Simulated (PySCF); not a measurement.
**C8H22N2Si: electronic structure in real space**

For C8H22N2Si, the scripts below analyse its density (charges, bond critical points, surface potential), measure its response to a uniform field and localise its valence orbitals.

Method: levels as typed in each script, gas phase, geometry from GFN2-xTB; program: PySCF 2.14.0.

## Step 1: The starting structure

SMILES `CCN(CC)[SiH2]N(CC)CC`, 33 atoms, charge 0, spin multiplicity 1.

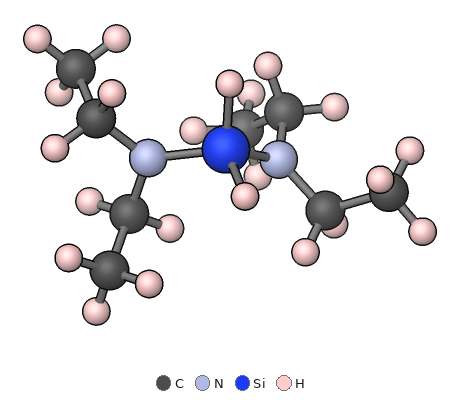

The geometry (carbon dark grey, nitrogen light blue, silicon blue, hydrogen pink).

Geometry (Å):

| atom | x (Å) | y (Å) | z (Å) |
| --- | --- | --- | --- |
| C1 | 1.0152 | 1.9719 | -1.5132 |
| C2 | 1.6094 | 1.5469 | -0.1694 |
| N3 | 1.4252 | 0.1387 | 0.0959 |
| C4 | 2.4867 | -0.7227 | -0.3614 |
| C5 | 3.6485 | -0.8041 | 0.6304 |
| Si6 | 0.1183 | -0.4163 | 1.0599 |
| N7 | -1.3720 | -0.2306 | 0.2215 |
| C8 | -2.5896 | 0.1903 | 0.8738 |
| C9 | -2.9394 | 1.6419 | 0.5403 |
| C10 | -1.5320 | -0.7457 | -1.1184 |
| C11 | -1.9657 | -2.2125 | -1.1514 |
| H12 | 1.4515 | 1.3917 | -2.3235 |
| H13 | 1.2112 | 3.0259 | -1.6968 |
| H14 | -0.0583 | 1.8073 | -1.5073 |
| H15 | 1.1270 | 2.1198 | 0.6261 |
| H16 | 2.6782 | 1.7866 | -0.1519 |
| H17 | 2.0813 | -1.7252 | -0.5125 |
| H18 | 2.8565 | -0.3626 | -1.3285 |
| H19 | 4.4264 | -1.4622 | 0.2510 |
| H20 | 4.0785 | 0.1801 | 0.8001 |
| H21 | 3.2869 | -1.1880 | 1.5805 |
| H22 | -0.0147 | 0.3952 | 2.2740 |
| H23 | 0.4422 | -1.8112 | 1.3967 |
| H24 | -2.4594 | 0.0949 | 1.9530 |
| H25 | -3.4198 | -0.4619 | 0.5807 |
| H26 | -3.0943 | 1.7653 | -0.5291 |
| H27 | -3.8473 | 1.9413 | 1.0584 |
| H28 | -2.1248 | 2.2930 | 0.8472 |
| H29 | -0.5716 | -0.6529 | -1.6304 |
| H30 | -2.2666 | -0.1378 | -1.6586 |
| H31 | -2.9244 | -2.3444 | -0.6550 |
| H32 | -2.0586 | -2.5544 | -2.1795 |
| H33 | -1.2284 | -2.8252 | -0.6395 |

## Step 2: Density, bond paths and surface potential (B3LYP/6-31g*)

Contents of input.py:

```python
import numpy as np
from pyscf import gto, scf, dft
from pyscf.scf import atom_ks, atom_hf
from scipy.linalg import block_diag

def solve(mol, dm0=None, hcore=None):
    mf = (dft.UKS if mol.spin else dft.RKS)(mol, xc='b3lyp')
    mf.grids.level = 3
    mf = mf.density_fit(auxbasis='def2-universal-jkfit')
    mf.conv_tol, mf.max_cycle = 1e-8, 80
    if hcore is not None:
        mf.get_hcore = lambda *args: hcore
    mf.kernel(dm0)
    if not mf.converged:
        mf = mf.newton().run(mf.mo_coeff, mf.mo_occ, max_cycle=30)
    assert mf.converged, 'SCF not converged'
    return mf

mol = gto.M(atom='''
C      1.01524     1.97192    -1.51318
C      1.60937     1.54691    -0.16935
N      1.42521     0.13869     0.09594
C      2.48674    -0.72266    -0.36144
C      3.64854    -0.80405     0.63036
Si     0.11835    -0.41635     1.05993
N     -1.37204    -0.23061     0.22150
C     -2.58964     0.19030     0.87380
C     -2.93938     1.64193     0.54031
C     -1.53199    -0.74567    -1.11845
C     -1.96569    -2.21254    -1.15140
H      1.45151     1.39173    -2.32350
H      1.21121     3.02585    -1.69684
H     -0.05825     1.80730    -1.50732
H      1.12702     2.11983     0.62615
H      2.67821     1.78661    -0.15188
H      2.08134    -1.72525    -0.51254
H      2.85648    -0.36259    -1.32851
H      4.42643    -1.46216     0.25097
H      4.07849     0.18013     0.80006
H      3.28686    -1.18799     1.58054
H     -0.01468     0.39525     2.27399
H      0.44225    -1.81115     1.39675
H     -2.45942     0.09491     1.95298
H     -3.41977    -0.46191     0.58074
H     -3.09433     1.76529    -0.52905
H     -3.84727     1.94134     1.05841
H     -2.12482     2.29300     0.84720
H     -0.57158    -0.65289    -1.63045
H     -2.26661    -0.13778    -1.65859
H     -2.92442    -2.34444    -0.65504
H     -2.05863    -2.55437    -2.17954
H     -1.22836    -2.82523    -0.63954
''', basis='6-31g*', charge=0, spin=0, verbose=4)
mf = solve(mol)
mf.analyze()
# spherically averaged free atoms, for the promolecule
atm = atom_ks.get_atm_nrks(mol, xc='b3lyp')
pro = block_diag(*[(atm[a[0]][2] * atm[a[0]][3]) @ atm[a[0]][2].T for a in mol._atom])
np.savez('result.npz', e=mf.e_tot, c=mf.mo_coeff, occ=mf.mo_occ, eps=mf.mo_energy, pro=pro, dip=mf.dip_moment(verbose=0), s2=mf.spin_square()[0])
```

Command:

```console
$ OMP_NUM_THREADS=1 python input.py
```

What it wrote:

```text
[ENV] PYSCF_TMPDIR <dir>
[ENV] PYSCF_MAX_MEMORY 1650
[INPUT] verbose = 4
[INPUT] num. atoms = 33
[INPUT] num. electrons = 98
[INPUT] charge = 0
[INPUT] spin (= nelec alpha-beta = 2S) = 0
[INPUT] symmetry False subgroup None
[INPUT] Mole.unit = angstrom
[INPUT] Symbol           X                Y                Z      unit          X                Y                Z       unit  Magmom
[INPUT]  1 C      1.015240000000   1.971920000000  -1.513180000000 AA    1.918525550703   3.726388739552  -2.859495777169 Bohr   0.0
[INPUT]  2 C      1.609370000000   1.546910000000  -0.169350000000 AA    3.041268533091   2.923236239351  -0.320025119195 Bohr   0.0
[INPUT]  3 N      1.425210000000   0.138690000000   0.095940000000 AA    2.693256569991   0.262086116216   0.181300324391 Bohr   0.0
[INPUT]  4 C      2.486740000000  -0.722660000000  -0.361440000000 AA    4.699257543001  -1.365629481178  -0.683022610463 Bohr   0.0
[INPUT]  5 C      3.648540000000  -0.804050000000   0.630360000000 AA    6.894741354521  -1.519434290457   1.191207759881 Bohr   0.0
[INPUT]  6 Si     0.118350000000  -0.416350000000   1.059930000000 AA    0.223649086842  -0.786787471963   2.002977411210 Bohr   0.0
[INPUT]  7 N     -1.372040000000  -0.230610000000   0.221500000000 AA   -2.592779831948  -0.435789741586   0.418574336591 Bohr   0.0
[INPUT]  8 C     -2.589640000000   0.190300000000   0.873800000000 AA   -4.893710361219   0.359614881505   1.651242687645 Bohr   0.0
[INPUT]  9 C     -2.939380000000   1.641930000000   0.540310000000 AA   -5.554623176024   3.102798015707   1.021037922364 Bohr   0.0
[INPUT] 10 C     -1.531990000000  -0.745670000000  -1.118450000000 AA   -2.895041525572  -1.409112079304  -2.113564184020 Bohr   0.0
[INPUT] 11 C     -1.965690000000  -2.212540000000  -1.151400000000 AA   -3.714615745796  -4.181094639645  -2.175830659824 Bohr   0.0
[INPUT] 12 H      1.451510000000   1.391730000000  -2.323500000000 AA    2.742956367067   2.629988539341  -4.390778650427 Bohr   0.0
[INPUT] 13 H      1.211210000000   3.025850000000  -1.696840000000 AA    2.288855179334   5.718027794015  -3.206562877207 Bohr   0.0
[INPUT] 14 H     -0.058250000000   1.807300000000  -1.507320000000 AA   -0.110076546756   3.415302024926  -2.848421982079 Bohr   0.0
[INPUT] 15 H      1.127020000000   2.119830000000   0.626150000000 AA    2.129759136907   4.005898130637   1.183252012896 Bohr   0.0
[INPUT] 16 H      2.678210000000   1.786610000000  -0.151880000000 AA    5.061083404071   3.376203591409  -0.287011603799 Bohr   0.0
[INPUT] 17 H      2.081340000000  -1.725250000000  -0.512540000000 AA    3.933162572102  -3.260249996406  -0.968560227885 Bohr   0.0
[INPUT] 18 H      2.856480000000  -0.362590000000  -1.328510000000 AA    5.397964880298  -0.685195795506  -2.510520053746 Bohr   0.0
[INPUT] 19 H      4.426430000000  -1.462160000000   0.250970000000 AA    8.364740409559  -2.763081950294   0.474264565482 Bohr   0.0
[INPUT] 20 H      4.078490000000   0.180130000000   0.800060000000 AA    7.707229101777   0.340396366818   1.511894283220 Bohr   0.0
[INPUT] 21 H      3.286860000000  -1.187990000000   1.580540000000 AA    6.211265209788  -2.244975738722   2.986787728920 Bohr   0.0
[INPUT] 22 H     -0.014680000000   0.395250000000   2.273990000000 AA   -0.027741179509   0.746914250734   4.297218310000 Bohr   0.0
[INPUT] 23 H      0.442250000000  -1.811150000000   1.396750000000 AA    0.835731378589  -3.422577470506   2.639474964486 Bohr   0.0
[INPUT] 24 H     -2.459420000000   0.094910000000   1.952980000000 AA   -4.647630225278   0.179353906482   3.690597326753 Bohr   0.0
[INPUT] 25 H     -3.419770000000  -0.461910000000   0.580740000000 AA   -6.462428709004  -0.872883394198   1.097439549580 Bohr   0.0
[INPUT] 26 H     -3.094330000000   1.765290000000  -0.529050000000 AA   -5.847436239025   3.335914630433  -0.999759606201 Bohr   0.0
[INPUT] 27 H     -3.847270000000   1.941340000000   1.058410000000 AA   -7.270286627255   3.668600914663   2.000105027501 Bohr   0.0
[INPUT] 28 H     -2.124820000000   2.293000000000   0.847200000000 AA   -4.015327863998   4.333142003628   1.600975972732 Bohr   0.0
[INPUT] 29 H     -0.571580000000  -0.652890000000  -1.630450000000 AA   -1.080129658279  -1.233783289467  -3.081103959797 Bohr   0.0
[INPUT] 30 H     -2.266610000000  -0.137780000000  -1.658590000000 AA   -4.283272131200  -0.260366465443  -3.134280852942 Bohr   0.0
[INPUT] 31 H     -2.924420000000  -2.344440000000  -0.655040000000 AA   -5.526352873201  -4.430349515475  -1.237846200635 Bohr   0.0
[INPUT] 32 H     -2.058630000000  -2.554370000000  -2.179540000000 AA   -3.890246891813  -4.827059720805  -4.118733677535 Bohr   0.0
[INPUT] 33 H     -1.228360000000  -2.825230000000  -0.639540000000 AA   -2.321263982371  -5.338910938905  -1.208555445704 Bohr   0.0

nuclear repulsion = 805.794909173984
number of shells = 112
number of NR pGTOs = 409
number of NR cGTOs = 202
basis = 6-31g*
ecp = {}

******** <class 'pyscf.df.df_jk.DFRKS'> ********
method = DFRKS
initial guess = minao
damping factor = 0
level_shift factor = 0
DIIS = <class 'pyscf.scf.diis.CDIIS'>
diis_start_cycle = 1
diis_space = 8
diis_damp = 0
SCF conv_tol = 1e-08
SCF conv_tol_grad = None
SCF max_cycles = 80
direct_scf = False
XC library pyscf.dft.libxc version 7.0.0
    S. Lehtola, C. Steigemann, M. J.T. Oliveira, and M. A.L. Marques.,  SoftwareX 7, 1–5 (2018)
XC functionals = b3lyp
    P. J. Stephens, F. J. Devlin, C. F. Chabalowski, and M. J. Frisch.,  J. Phys. Chem. 98, 11623 (1994)
radial grids:
    Treutler-Ahlrichs [JCP 102, 346 (1995); DOI:10.1063/1.469408] (M4) radial grids

becke partition: Becke, JCP 88, 2547 (1988); DOI:10.1063/1.454033
pruning grids: <function nwchem_prune at 0x79e755b87600>
grids dens level: 3
symmetrized grids: False
atomic radii adjust function: <function treutler_atomic_radii_adjust at 0x79e755b87ba0>
small_rho_cutoff = 0
Set gradient conv threshold to 0.0001
Initial guess from minao.
tot grids = 375704
******** <class 'pyscf.df.df.DF'> ********
auxbasis = def2-universal-jkfit
init E= -717.917568602874
  HOMO = -0.268738252229227  LUMO = -0.00245503939515768  gap/eV = 7.24594
cycle= 1 E= -716.988709039363  delta_E= 0.929  |g|=  0.7  |ddm|= 4.91
  HOMO = -0.105937175581875  LUMO = 0.0894823624382997  gap/eV = 5.31764
cycle= 2 E= -716.909234531021  delta_E= 0.0795  |g|= 0.907  |ddm|= 1.86
  HOMO = -0.209589193141483  LUMO = 0.0606811862627952  gap/eV = 7.35443
cycle= 3 E= -717.114177129079  delta_E= -0.205  |g|= 0.121  |ddm|= 1.19
  HOMO = -0.19940916442474  LUMO = 0.0612535899720466  gap/eV = 7.09299
cycle= 4 E= -717.117096674102  delta_E= -0.00292  |g|= 0.0402  |ddm|= 0.153
  HOMO = -0.202144264756543  LUMO = 0.0601295678495175  gap/eV = 7.13683
cycle= 5 E= -717.117462848604  delta_E= -0.000366  |g|= 0.00632  |ddm|= 0.0427
  HOMO = -0.201852578693205  LUMO = 0.0606029431065704  gap/eV = 7.14178
cycle= 6 E= -717.117471625407  delta_E= -8.78e-06  |g|= 0.00194  |ddm|= 0.00912
  HOMO = -0.201935665181547  LUMO = 0.0605213847617203  gap/eV = 7.14182
cycle= 7 E= -717.117472564356  delta_E= -9.39e-07  |g|= 0.000361  |ddm|= 0.00238
  HOMO = -0.201929286101666  LUMO = 0.0605157966394918  gap/eV = 7.14149
cycle= 8 E= -717.11747259176  delta_E= -2.74e-08  |g|= 0.000121  |ddm|= 0.000438
  HOMO = -0.201924887781737  LUMO = 0.0605224440877064  gap/eV = 7.14156
cycle= 9 E= -717.117472594735  delta_E= -2.98e-09  |g|= 4.87e-05  |ddm|= 0.000172
  HOMO = -0.201919364983613  LUMO = 0.0605225036933938  gap/eV = 7.14141
Extra cycle  E= -717.117472593878  delta_E= 8.57e-10  |g|= 7.92e-05  |ddm|= 0.000131
converged SCF energy = -717.117472593878
**** SCF Summaries ****
Total Energy =                        -717.117472593878119
Nuclear Repulsion Energy =             805.794909173984479
One-electron Energy =                -2578.585470935179728
Two-electron Energy =                 1055.673089167317130
Two-electron Coulomb Energy =         1142.410104050214159
DFT Exchange-Correlation Energy =      -86.737014882897029
HOMO-LUMO gap [eV] =                     7.141406996380176
**** MO energy ****
MO #1   energy= -66.1122503222764  occ= 2
MO #2   energy= -14.2942088003007  occ= 2
MO #3   energy= -14.2922569647359  occ= 2
MO #4   energy= -10.1983329540988  occ= 2
MO #5   energy= -10.1977327385747  occ= 2
MO #6   energy= -10.1971602592492  occ= 2
MO #7   energy= -10.1952839789721  occ= 2
MO #8   energy= -10.1573266616044  occ= 2
MO #9   energy= -10.1568981234716  occ= 2
MO #10  energy= -10.1568918124659  occ= 2
MO #11  energy= -10.1555866494305  occ= 2
MO #12  energy= -5.26915259313825  occ= 2
MO #13  energy= -3.62769110687482  occ= 2
MO #14  energy= -3.62737153932787  occ= 2
MO #15  energy= -3.6269222936414   occ= 2
MO #16  energy= -0.901750796881144 occ= 2
MO #17  energy= -0.889344780723394 occ= 2
MO #18  energy= -0.756414774328238 occ= 2
MO #19  energy= -0.75564777719321  occ= 2
MO #20  energy= -0.710654499901282 occ= 2
MO #21  energy= -0.702905441403606 occ= 2
MO #22  energy= -0.6292062132781   occ= 2
MO #23  energy= -0.625946015178423 occ= 2
MO #24  energy= -0.596053548463567 occ= 2
MO #25  energy= -0.567932053093096 occ= 2
MO #26  energy= -0.519059045010937 occ= 2
MO #27  energy= -0.487019849556531 occ= 2
MO #28  energy= -0.471858953893555 occ= 2
MO #29  energy= -0.468101690678463 occ= 2
MO #30  energy= -0.445460954754338 occ= 2
MO #31  energy= -0.425478782122782 occ= 2
MO #32  energy= -0.421931077042666 occ= 2
MO #33  energy= -0.405843227629102 occ= 2
MO #34  energy= -0.403911153584739 occ= 2
MO #35  energy= -0.398013450957321 occ= 2
MO #36  energy= -0.394974266734385 occ= 2
MO #37  energy= -0.372074125549951 occ= 2
...
charge of   30H =      0.09522
charge of   31H =      0.09599
charge of   32H =      0.09950
Dipole moment(X, Y, Z, Debye): -0.05396,  0.16240, -0.66309
Spherically averaged atomic KS for {'C', 'Si', 'N', 'H'}

******** <class 'pyscf.scf.atom_ks.AtomSphAverageRKS'> ********
method = AtomSphAverageRKS
initial guess = vsap
damping factor = 0
level_shift factor = 0
diis_start_cycle = 1
diis_space = 12
SCF conv_tol = 1e-09
SCF conv_tol_grad = None
SCF max_cycles = 50
direct_scf = True
direct_scf_tol = 1e-13
XC library pyscf.dft.libxc version 7.0.0
    S. Lehtola, C. Steigemann, M. J.T. Oliveira, and M. A.L. Marques.,  SoftwareX 7, 1–5 (2018)
XC functionals = b3lyp
    P. J. Stephens, F. J. Devlin, C. F. Chabalowski, and M. J. Frisch.,  J. Phys. Chem. 98, 11623 (1994)
radial grids:
    Treutler-Ahlrichs [JCP 102, 346 (1995); DOI:10.1063/1.469408] (M4) radial grids

becke partition: Becke, JCP 88, 2547 (1988); DOI:10.1063/1.454033
pruning grids: <function nwchem_prune at 0x79e755b87600>
grids dens level: 3
symmetrized grids: False
atomic radii adjust function: <function treutler_atomic_radii_adjust at 0x79e755b87ba0>
User specified grid scheme (100, 434)
small_rho_cutoff = 0
Set gradient conv threshold to 3.16228e-05
tot grids = 24752
init E= 768.075655363399
cycle= 1 E= 768.065772983291  delta_E= -0.00988  |g|=    0  |ddm|= 0.388
cycle= 2 E= 768.063192888481  delta_E= -0.00258  |g|=    0  |ddm|= 0.174
cycle= 3 E= 768.062265652199  delta_E= -0.000927  |g|=    0  |ddm|= 0.089
cycle= 4 E= 768.062133018753  delta_E= -0.000133  |g|=    0  |ddm|= 0.0401
cycle= 5 E= 768.062085672039  delta_E= -4.73e-05  |g|=    0  |ddm|= 0.0201
cycle= 6 E= 768.062078891578  delta_E= -6.78e-06  |g|=    0  |ddm|= 0.00906
cycle= 7 E= 768.062076477483  delta_E= -2.41e-06  |g|=    0  |ddm|= 0.00453
cycle= 8 E= 768.062076130887  delta_E= -3.47e-07  |g|=    0  |ddm|= 0.00205
cycle= 9 E= 768.062076007563  delta_E= -1.23e-07  |g|=    0  |ddm|= 0.00102
cycle= 10 E= 768.062075989846  delta_E= -1.77e-08  |g|=    0  |ddm|= 0.000463
cycle= 11 E= 768.062075983543  delta_E= -6.3e-09  |g|=    0  |ddm|= 0.000232
cycle= 12 E= 768.062075982307  delta_E= -1.24e-09  |g|=    0  |ddm|= 5.33e-05
cycle= 13 E= 768.062075982252  delta_E= -5.47e-11  |g|=    0  |ddm|= 1.08e-05
Extra cycle  E= 768.06207598225  delta_E= -2.61e-12  |g|=    0  |ddm|= 5.6e-06
Atomic HF for atom  C  converged. SCF energy = 768.06207598225

******** <class 'pyscf.scf.atom_ks.AtomSphAverageRKS'> ********
method = AtomSphAverageRKS
initial guess = vsap
damping factor = 0
level_shift factor = 0
diis_start_cycle = 1
diis_space = 12
SCF conv_tol = 1e-09
SCF conv_tol_grad = None
SCF max_cycles = 50
direct_scf = True
direct_scf_tol = 1e-13
XC library pyscf.dft.libxc version 7.0.0
    S. Lehtola, C. Steigemann, M. J.T. Oliveira, and M. A.L. Marques.,  SoftwareX 7, 1–5 (2018)
XC functionals = b3lyp
    P. J. Stephens, F. J. Devlin, C. F. Chabalowski, and M. J. Frisch.,  J. Phys. Chem. 98, 11623 (1994)
radial grids:
    Treutler-Ahlrichs [JCP 102, 346 (1995); DOI:10.1063/1.469408] (M4) radial grids

becke partition: Becke, JCP 88, 2547 (1988); DOI:10.1063/1.454033
pruning grids: <function nwchem_prune at 0x79e755b87600>
grids dens level: 3
symmetrized grids: False
atomic radii adjust function: <function treutler_atomic_radii_adjust at 0x79e755b87ba0>
User specified grid scheme (100, 434)
small_rho_cutoff = 0
Set gradient conv threshold to 3.16228e-05
tot grids = 24536
init E= 751.417068849604
cycle= 1 E= 751.412285011201  delta_E= -0.00478  |g|=    0  |ddm|= 0.268
cycle= 2 E= 751.410360577835  delta_E= -0.00192  |g|=    0  |ddm|= 0.167
cycle= 3 E= 751.408389195932  delta_E= -0.00197  |g|=    0  |ddm|= 0.0842
cycle= 4 E= 751.408349704018  delta_E= -3.95e-05  |g|=    0  |ddm|= 0.0239
cycle= 5 E= 751.408310062076  delta_E= -3.96e-05  |g|=    0  |ddm|= 0.012
cycle= 6 E= 751.408309255936  delta_E= -8.06e-07  |g|=    0  |ddm|= 0.00341
cycle= 7 E= 751.408308449469  delta_E= -8.06e-07  |g|=    0  |ddm|= 0.00171
cycle= 8 E= 751.408308433014  delta_E= -1.65e-08  |g|=    0  |ddm|= 0.000488
cycle= 9 E= 751.408308416561  delta_E= -1.65e-08  |g|=    0  |ddm|= 0.000244
cycle= 10 E= 751.408308416225  delta_E= -3.36e-10  |g|=    0  |ddm|= 6.97e-05
Extra cycle  E= 751.408308416054  delta_E= -1.71e-10  |g|=    0  |ddm|= 4.98e-05
Atomic HF for atom  N  converged. SCF energy = 751.408308416054

******** <class 'pyscf.scf.atom_ks.AtomSphAverageRKS'> ********
method = AtomSphAverageRKS
initial guess = vsap
damping factor = 0
level_shift factor = 0
diis_start_cycle = 1
diis_space = 12
SCF conv_tol = 1e-09
SCF conv_tol_grad = None
SCF max_cycles = 50
direct_scf = True
direct_scf_tol = 1e-13
XC library pyscf.dft.libxc version 7.0.0
    S. Lehtola, C. Steigemann, M. J.T. Oliveira, and M. A.L. Marques.,  SoftwareX 7, 1–5 (2018)
XC functionals = b3lyp
    P. J. Stephens, F. J. Devlin, C. F. Chabalowski, and M. J. Frisch.,  J. Phys. Chem. 98, 11623 (1994)
radial grids:
    Treutler-Ahlrichs [JCP 102, 346 (1995); DOI:10.1063/1.469408] (M4) radial grids

becke partition: Becke, JCP 88, 2547 (1988); DOI:10.1063/1.454033
pruning grids: <function nwchem_prune at 0x79e755b87600>
grids dens level: 3
symmetrized grids: False
atomic radii adjust function: <function treutler_atomic_radii_adjust at 0x79e755b87ba0>
User specified grid scheme (100, 434)
small_rho_cutoff = 0
Set gradient conv threshold to 3.16228e-05
tot grids = 24008
init E= 516.490531632262
cycle= 1 E= 516.489222700944  delta_E= -0.00131  |g|=    0  |ddm|= 0.15
cycle= 2 E= 516.489034441545  delta_E= -0.000188  |g|=    0  |ddm|= 0.0745
cycle= 3 E= 516.488995397507  delta_E= -3.9e-05  |g|=    0  |ddm|= 0.0334
cycle= 4 E= 516.488987226349  delta_E= -8.17e-06  |g|=    0  |ddm|= 0.0153
cycle= 5 E= 516.488985512916  delta_E= -1.71e-06  |g|=    0  |ddm|= 0.00701
cycle= 6 E= 516.48898515387  delta_E= -3.59e-07  |g|=    0  |ddm|= 0.00321
cycle= 7 E= 516.488985078608  delta_E= -7.53e-08  |g|=    0  |ddm|= 0.00147
cycle= 8 E= 516.488985062834  delta_E= -1.58e-08  |g|=    0  |ddm|= 0.000673
cycle= 9 E= 516.488985059528  delta_E= -3.31e-09  |g|=    0  |ddm|= 0.000308
cycle= 10 E= 516.488985058835  delta_E= -6.93e-10  |g|=    0  |ddm|= 0.000141
Extra cycle  E= 516.488985058689  delta_E= -1.45e-10  |g|=    0  |ddm|= 6.46e-05
Atomic HF for atom  Si  converged. SCF energy = 516.488985058689

******** <class 'pyscf.scf.atom_ks.AtomSphAverageRKS'> ********
method = AtomSphAverageRKS
initial guess = vsap
damping factor = 0
level_shift factor = 0
diis_start_cycle = 1
diis_space = 12
SCF conv_tol = 1e-09
SCF conv_tol_grad = None
SCF max_cycles = 50
direct_scf = True
direct_scf_tol = 1e-13
XC library pyscf.dft.libxc version 7.0.0
    S. Lehtola, C. Steigemann, M. J.T. Oliveira, and M. A.L. Marques.,  SoftwareX 7, 1–5 (2018)
XC functionals = b3lyp
    P. J. Stephens, F. J. Devlin, C. F. Chabalowski, and M. J. Frisch.,  J. Phys. Chem. 98, 11623 (1994)
radial grids:
    Treutler-Ahlrichs [JCP 102, 346 (1995); DOI:10.1063/1.469408] (M4) radial grids

becke partition: Becke, JCP 88, 2547 (1988); DOI:10.1063/1.454033
pruning grids: <function nwchem_prune at 0x79e755b87600>
grids dens level: 3
symmetrized grids: False
atomic radii adjust function: <function treutler_atomic_radii_adjust at 0x79e755b87ba0>
User specified grid scheme (100, 434)
small_rho_cutoff = 0
Set gradient conv threshold to 3.16228e-05
tot grids = 26240
init E= 805.356840191088
cycle= 1 E= 805.35140063547  delta_E= -0.00544  |g|=    0  |ddm|= 0.156
cycle= 2 E= 805.351375530899  delta_E= -2.51e-05  |g|=    0  |ddm|= 0.0104
cycle= 3 E= 805.351375371696  delta_E= -1.59e-07  |g|=    0  |ddm|= 0.00083
cycle= 4 E= 805.351375370705  delta_E= -9.92e-10  |g|=    0  |ddm|= 6.55e-05
Extra cycle  E= 805.351375370699  delta_E= -6.14e-12  |g|=    0  |ddm|= 5.17e-06
Atomic HF for atom  H  converged. SCF energy = 805.351375370699
```

Run time: 37 s. Hardware: 1 thread of Intel Xeon 6975P-C (Granite Rapids), shared host; peak memory 0.92 GiB.

The free atoms at the end serve only for the promolecule density; their printed energies are not used.

(Continued in part 2 of 4.)
